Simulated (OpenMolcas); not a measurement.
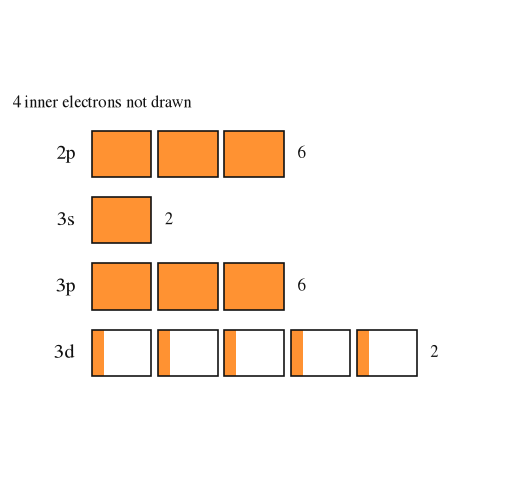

**Figure 1.** The outer shells of the leading configuration of the lowest level: a box for each of the 2l + 1 orbitals, shaded by the share of the shell that is filled, with the electron count at the right.

# Multiconfigurational calculation, with input and output: V³⁺

V³⁺, among 6 point charges of −1.6 e at 1.94 Å, trigonal antiprism (D3d), axial distortion 0.91, whose field is part of the energies. Computed at this level: state-averaged CASSCF, active space 2 electrons in the shell 3d, basis ANO-RCC-VDZP, DKH2 scalar Hamiltonian, spin-orbit coupling by RASSI with atomic mean-field integrals (OpenMolcas).

**The input**
```
&GATEWAY
Coord
1

V 0.0 0.0 0.0
Basis=ANO-RCC-VDZP
Group=XYZ
NoMove
AngMom=0.0 0.0 0.0
AMFI
XField
3 Angstrom 0
0.000000 1.481970 1.251945 -1.600000
1.283424 -0.740985 1.251945 -1.600000
1.283424 0.740985 -1.251945 -1.600000
&SEWARD
&RASSCF
FileOrb=start.orb
Symmetry=1
Spin=3
nActEl=2 0 0
Inactive=3 6
Ras2=5 0
CIRoot=10 10 1
SDav=10
CIMx=300
Iter=120 100
PrWF=0.3
OrbListing=Nothing
MaxOrb=0
SupSym
1
10 4 5 6 7 8 11 12 13 14 15
0
>>> COPY $Project.JobIph JOB001
&RASSCF
FileOrb=start.orb
Symmetry=1
Spin=1
nActEl=2 0 0
Inactive=3 6
Ras2=5 0
CIRoot=15 15 1
SDav=15
CIMx=300
Iter=120 100
PrWF=0.3
OrbListing=Nothing
MaxOrb=0
SupSym
1
10 4 5 6 7 8 11 12 13 14 15
0
>>> COPY $Project.JobIph JOB002
&RASSI
NrOfJobIphs=2 10 15
1 2 3 4 5 6 7 8 9 10
1 2 3 4 5 6 7 8 9 10 11 12 13 14 15
IphNames
JOB001
JOB002
EJob
SpinOrbit
DIPRint=1.0
SOCoupling=1000.0
Subsets=2
Property=9
'ANGMOM' 1 'ANGMOM' 2 'ANGMOM' 3 'MLTPL  1' 1 'MLTPL  1' 2 'MLTPL  1' 3
'AMFI' 1 'AMFI' 2 'AMFI' 3
SOProperty=3
'ANGMOM' 1 'ANGMOM' 2 'ANGMOM' 3
```

The file start.orb holds starting orbitals from an earlier step. A driver script formed the levels outside the program, from RASSI's spin-orbit matrix and the active-space energies, averaged over the components of each term or state.

**The program's output (extracts)**
```
--- SEWARD ---
Basis set label: V.ANO-RCC...5S4P2D1F.

      Electronic valence basis set:
      ------------------
      Associated Effective Charge  23.000000 au
      Associated Actual Charge     23.000000 au
      Nuclear Model: Point charge

      Shell  nPrim  nBasis  Cartesian Spherical Contaminant
         s      21       5        X
         p      15       4        X
         d      10       2                 X
         f       6       1                 X
                  Relativistic Douglas-Kroll-Hess integrals:
                    - DKH order of Hamiltonian: 2
                    - DKH order of Properties : 0
                  Atomic mean-field integrals
--- RASSCF ---
Wave function specifications:
      -----------------------------

      Number of closed shell electrons          18
      Number of electrons in active shells       2
      Max number of holes in RAS1 space          0
      Max nr of electrons in RAS3 space          0
      Number of inactive orbitals                9
      Number of active orbitals                  5
      Number of secondary orbitals              20
      Spin quantum number                      1.0
      State symmetry                             1
Orbital specifications:
      -----------------------

      Symmetry species                           1   2
                                                ag  au
      Frozen orbitals                            0   0
      Inactive orbitals                          3   6
      Active orbitals                            5   0
      RAS1 orbitals                              0   0
      RAS2 orbitals                              5   0
      RAS3 orbitals                              0   0
      Secondary orbitals                         7  13
      Deleted orbitals                           0   0
      Number of basis functions                 15  19
      Number of CSFs                            10
      Number of root(s) required                10
      Iter CI   SX   CI       RASSCF       Energy    max ROT     max BLB   max BLB  Level Ln srch  Step   QN
          iter iter root      energy       change     param      element    value   shift minimum  type update
 Nr of preliminary CI iterations:   1
        1   1    7    0  -954.05669588    0.00E+00   2.78E-01*   6  12 2 -3.42E-01*  0.00   0.00    SX    NO
        2   1    7    0  -954.20296517   -1.46E-01* -1.08E-01*   5  11 2  1.44E-01*  0.00   0.00    SX    NO
        3   1    6    0  -954.20998315   -7.02E-03* -8.65E-02    6  12 2 -5.23E-02*  0.00   0.00    SX    NO
        4   1    6    0  -954.21369981   -3.72E-03* -5.42E-02    5  11 2  3.71E-02*  0.00   0.00    SX    NO
        5   1    6    0  -954.21460357   -9.04E-04* -2.08E-02    6  12 2 -2.30E-02*  0.00   0.58    LS   YES
        6   1    5    0  -954.21559122   -9.88E-04* -3.21E-03    8  15 1  9.96E-04*  0.00   1.09    QN   YES
        7   1    5    0  -954.21560199   -1.08E-05*  2.62E-04    3  12 2  1.49E-04*  0.00   0.95    QN   YES
        8   1    4    0  -954.21560210   -1.07E-07*  5.35E-05    7  14 1 -2.21E-05   0.00   0.85    QN   YES
        9   1    3    0  -954.21560210   -5.37E-09  -9.05E-06    6  12 2 -2.94E-06   0.00   0.97    QN   YES
      Convergence after  9 iterations
       10   1    3    0  -954.21560210   -2.14E-11  -9.05E-06    6  13 1 -4.96E-07   0.00   0.97    QN   YES
      Natural orbitals and occupation numbers for root  1
      sym 1:   0.006997   0.006997  -0.000000   0.993003   0.993003
      Natural orbitals and occupation numbers for root  2
      sym 1:   0.018584  -0.000000   0.981416   0.018584   0.981416
      Natural orbitals and occupation numbers for root  3
      sym 1:   0.018584  -0.000000   0.981416   0.981416   0.018584
::    RASSCF root number  1 Total energy:   -954.25588566
::    RASSCF root number  2 Total energy:   -954.25233808
::    RASSCF root number  3 Total energy:   -954.25233808
::    RASSCF root number  4 Total energy:   -954.23847895
::    RASSCF root number  5 Total energy:   -954.23175591
::    RASSCF root number  6 Total energy:   -954.23175591
::    RASSCF root number  7 Total energy:   -954.21368712
::    RASSCF root number  8 Total energy:   -954.17155233
::    RASSCF root number  9 Total energy:   -954.15411450
::    RASSCF root number 10 Total energy:   -954.15411450
--- RASSCF ---
Wave function specifications:
      -----------------------------

      Number of closed shell electrons          18
      Number of electrons in active shells       2
      Max number of holes in RAS1 space          0
      Max nr of electrons in RAS3 space          0
      Number of inactive orbitals                9
      Number of active orbitals                  5
      Number of secondary orbitals              20
      Spin quantum number                      0.0
      State symmetry                             1
Orbital specifications:
      -----------------------

      Symmetry species                           1   2
                                                ag  au
      Frozen orbitals                            0   0
      Inactive orbitals                          3   6
      Active orbitals                            5   0
      RAS1 orbitals                              0   0
      RAS2 orbitals                              5   0
      RAS3 orbitals                              0   0
      Secondary orbitals                         7  13
      Deleted orbitals                           0   0
      Number of basis functions                 15  19
      Number of CSFs                            15
      Number of root(s) required                15
      Iter CI   SX   CI       RASSCF       Energy    max ROT     max BLB   max BLB  Level Ln srch  Step   QN
          iter iter root      energy       change     param      element    value   shift minimum  type update
 Nr of preliminary CI iterations:   1
        1   1    6    0  -954.14341627    0.00E+00   2.84E-02    8  15 1 -6.20E-03*  0.00   0.00    SX    NO
        2   1    6    0  -954.14390146   -4.85E-04* -1.64E-02    5  10 2 -1.27E-02*  0.00   0.00    SX    NO
        3   1    6    0  -954.14403303   -1.32E-04* -1.12E-02    5  10 2  7.66E-03*  0.00   0.00    SX    NO
        4   1    6    0  -954.14408374   -5.07E-05*  7.48E-03    5  10 2 -4.99E-03*  0.00   0.00    SX    NO
        5   1    6    0  -954.14410708   -2.33E-05*  2.95E-03    5  10 2  3.29E-03*  0.00   0.61    QN   YES
        6   1    4    0  -954.14412418   -1.71E-05*  1.39E-05    5  10 2  3.35E-05   0.00   1.00    QN   YES
        7   1    3    0  -954.14412418   -6.74E-10  -3.03E-06    3  12 2  1.27E-06   0.00   0.94    QN   YES
      Convergence after  7 iterations
        8   1    3    0  -954.14412418   -1.42E-11  -3.03E-06    5  10 2 -3.31E-07   0.00   0.94    QN   YES
      Natural orbitals and occupation numbers for root  1
      sym 1:   0.077689   0.077687   0.488047   0.678302   0.678275
      Natural orbitals and occupation numbers for root  2
      sym 1:   0.063068   0.063092   0.936922   0.936918   0.000000
      Natural orbitals and occupation numbers for root  3
      sym 1:   0.023153   0.018225   0.940892   0.932871   0.084860
::    RASSCF root number  1 Total energy:   -954.19107533
::    RASSCF root number  2 Total energy:   -954.19053114
::    RASSCF root number  3 Total energy:   -954.19053114
::    RASSCF root number  4 Total energy:   -954.18216724
::    RASSCF root number  5 Total energy:   -954.18216724
::    RASSCF root number  6 Total energy:   -954.15973315
::    RASSCF root number  7 Total energy:   -954.15973314
::    RASSCF root number  8 Total energy:   -954.14635124
::    RASSCF root number  9 Total energy:   -954.14269760
::    RASSCF root number 10 Total energy:   -954.12968199
::    RASSCF root number 11 Total energy:   -954.12687778
::    RASSCF root number 12 Total energy:   -954.12687778
::    RASSCF root number 13 Total energy:   -954.11918958
::    RASSCF root number 14 Total energy:   -954.11918958
::    RASSCF root number 15 Total energy:   -953.99505879
--- RASSI ---
SPIN-FREE ENERGIES:
  (Shifted by EMIN (a.u.) =       -954.2558856647)

 SF State       Relative EMIN(au)   Rel lowest level(eV)    D:o, cm**(-1)      L_eff

     1             0.0000000000        0.0000000000              0.0000         2.9
     2             0.0035475819        0.0965346219            778.6042         3.0
     3             0.0035475846        0.0965346950            778.6048         3.0
     4             0.0174067126        0.4736607796           3820.3318         3.0
     5             0.0241297532        0.6566040346           5295.8687         3.0
     6             0.0241297586        0.6566041811           5295.8699         3.0
     7             0.0421985418        1.1482808189           9261.5094         2.9
    11             0.0648103312        1.7635789561          14224.2236         2.1
    12             0.0653545235        1.7783871821          14343.6600         2.8
    13             0.0653545261        1.7783872538          14343.6605         2.8
    14             0.0737184218        2.0059804494          16179.3235         2.6
    15             0.0737184275        2.0059806044          16179.3247         2.6
     8             0.0843333376        2.2948270236          18509.0282         1.4
    16             0.0961525175        2.6164432936          21103.0383         3.5
    17             0.0961525210        2.6164433888          21103.0391         3.5
     9             0.1017711644        2.7693344629          22336.1888         1.1
    10             0.1017711680        2.7693345606          22336.1896         1.1
    18             0.1095344291        2.9805836569          24040.0284         3.9
    19             0.1131880617        3.0800040667          24841.9081         4.0
    20             0.1262036764        3.4341769835          27698.5053         3.9
    21             0.1290078816        3.5104832940          28313.9572         3.9
    22             0.1290078878        3.5104834643          28313.9586         3.9
    23             0.1366960813        3.7196898679          30001.3221         3.6
    24             0.1366960813        3.7196898679          30001.3221         3.6
    25             0.2608268724        7.0974607685          57244.8817         0.5
     Dipole printing threshold changed to   1.00000000E+00
Eigenvalues of complex Hamiltonian:
   -----------------------------------
  (Shifted by EMIN (a.u.) =       -954.2558856647)

 SO State       Relative EMIN(au)   Rel lowest level(eV)    D:o, cm**(-1)     J-value

     1            -0.0002286863        0.0000000000              0.0000         2.1
     2            -0.0002221459        0.0001779734              1.4355         2.0
     3            -0.0002221458        0.0001779771              1.4355         2.0
     4             0.0026453571        0.0782067063            630.7796         2.5
     5             0.0026453573        0.0782067116            630.7797         2.5
     6             0.0035841103        0.1037514823            836.8121         2.8
     7             0.0035841130        0.1037515552            836.8127         2.8
     8             0.0043057448        0.1233881564            995.1926         2.5
     9             0.0045389712        0.1297345690           1046.3799         2.8
    10             0.0174342639        0.4806333595           3876.5695         1.6
    11             0.0174342639        0.4806333608           3876.5695         1.6
    12             0.0174440817        0.4809005169           3878.7242         1.9
    13             0.0236848579        0.6507206875           5248.4163         2.8
    14             0.0238003669        0.6538638488           5273.7676         2.9
    15             0.0241307302        0.6628534912           5346.2740         3.1
    16             0.0241307355        0.6628536358           5346.2751         3.1
    17             0.0245362681        0.6738887399           5435.2792         3.0
    18             0.0245362681        0.6738887403           5435.2792         3.0
    19             0.0422505948        1.1559201267           9323.1246         2.7
    20             0.0422684995        1.1564073373           9327.0542         2.5
    21             0.0422684995        1.1564073367           9327.0542         2.5
    22             0.0648431165        1.7706939605          14281.6099         2.0
    23             0.0653451520        1.7843550428          14391.7940         1.8
    24             0.0653451547        1.7843551143          14391.7946         1.8
    25             0.0736865088        2.0113349250          16222.5102         1.8
    26             0.0736865146        2.0113350813          16222.5115         1.8
    27             0.0843225179        2.3007554760          18556.8444         1.6
    28             0.0843225180        2.3007554782          18556.8444         1.6
    29             0.0843318658        2.3010098457          18558.8960         1.8
    30             0.0961544615        2.6227190638          21153.6558         1.8
    31             0.0961544650        2.6227191586          21153.6566         1.8
    32             0.1012958019        2.7626220611          22282.0496         1.0
    33             0.1013043775        2.7628554164          22283.9318         1.1
    34             0.1018460373        2.7775947315          22402.8123         1.4
    35             0.1018460408        2.7775948257          22402.8131         1.4
    36             0.1022915053        2.7897165315          22500.5813         1.1
    37             0.1022915053        2.7897165333          22500.5813         1.1
    38             0.1095522895        2.9872925361          24094.1392         3.0
    39             0.1131972844        3.0864779000          24894.1231         2.8
    40             0.1262182622        3.4407967563          27751.8974         3.8
    41             0.1290204388        3.5170478653          28366.9041         3.8
Weights of the five most important spin-orbit-free states for each spin-orbit state.

 SO State  Total energy (au)           Spin-free states, spin, and weights
 -------------------------------------------------------------------------------------------------------
    1        -0.000229       1 1.0  0.9595    3 1.0  0.0195    2 1.0  0.0195    6 1.0  0.0007    5 1.0  0.0007
    2        -0.000222       1 1.0  0.9613    2 1.0  0.0333    4 1.0  0.0047    6 1.0  0.0006   15 0.0  0.0001
    3        -0.000222       1 1.0  0.9613    3 1.0  0.0333    4 1.0  0.0047    5 1.0  0.0006   14 0.0  0.0001
    4         0.002645       3 1.0  0.4984    2 1.0  0.4982    5 1.0  0.0028    1 1.0  0.0002    6 1.0  0.0002
    5         0.002645       2 1.0  0.4984    3 1.0  0.4982    6 1.0  0.0028    1 1.0  0.0002    5 1.0  0.0002
    6         0.003584       2 1.0  0.9623    1 1.0  0.0340    6 1.0  0.0013    5 1.0  0.0013    4 1.0  0.0007
    7         0.003584       3 1.0  0.9623    1 1.0  0.0340    5 1.0  0.0013    6 1.0  0.0013    4 1.0  0.0007
    8         0.004306       3 1.0  0.4979    2 1.0  0.4979    4 1.0  0.0038    6 1.0  0.0002    5 1.0  0.0002
    9         0.004539       3 1.0  0.4803    2 1.0  0.4803    1 1.0  0.0391    6 1.0  0.0001    5 1.0  0.0001
   10         0.017434       4 1.0  0.9914    1 1.0  0.0038    7 1.0  0.0015    2 1.0  0.0015    6 1.0  0.0014
   11         0.017434       4 1.0  0.9914    1 1.0  0.0038    7 1.0  0.0015    3 1.0  0.0015    5 1.0  0.0014
   12         0.017444       4 1.0  0.9945    3 1.0  0.0018    2 1.0  0.0018    6 1.0  0.0009    5 1.0  0.0009
```

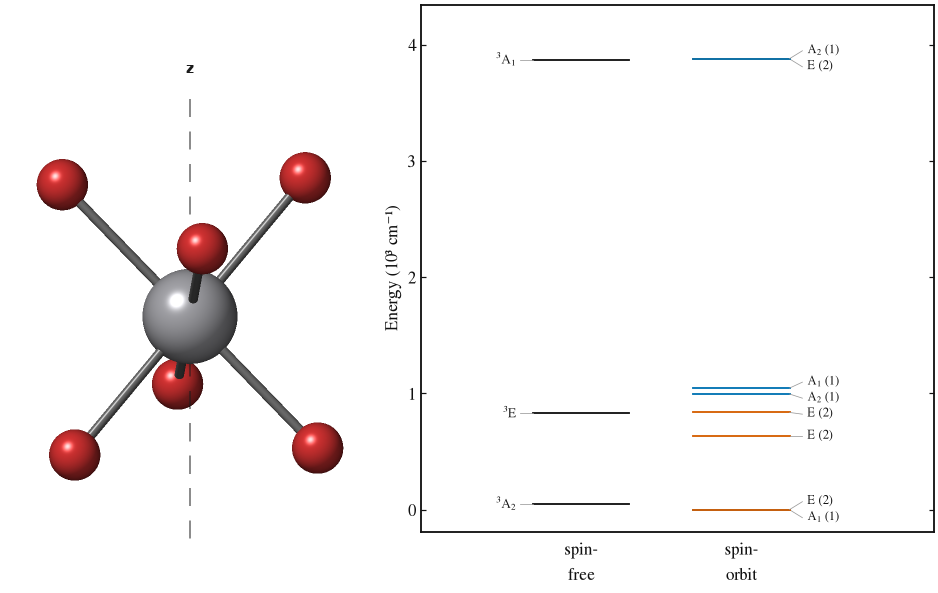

**Figure 2.** V³⁺ (3d²) among 6 point charges of −1.6 e at 1.94 Å, arranged as: trigonal antiprism (D3d), axial distortion 0.91, with its levels. Labels give the representation in O, Td, D4 or D3 as the site allows (double group for half-integer spin) where it could be assigned and, in brackets, the degeneracy; spin-free states, where drawn, share the zero of the spin-orbit levels. The ground level is A₁, non-degenerate, 100 % from states of spin multiplicity 3. The next level lies at 1.4 cm⁻¹ (E). The lowest spin-free state is ³A₂, from the free-ion F term; of the same spin there follow at 779 cm⁻¹ (³E) and 3,820 cm⁻¹ (³A₁) above it.

**Key numbers**

| quantity | value |
| --- | --- |
| outcome | converged |
| energy of the lowest spin-free term | −954.25589 hartree |
| energy of the lowest spin-orbit level | −954.25611 hartree |
| largest spread among components of a term | 0.0 cm⁻¹ |
| hardware | 1 CPU thread, shared host |
| wall time | 5.1 s |

**Remarks**

Without dynamic correlation the splittings between terms come out too large, often by 20 to 50 %. Limits: point charges lack covalency, field too small at true ligand charges.
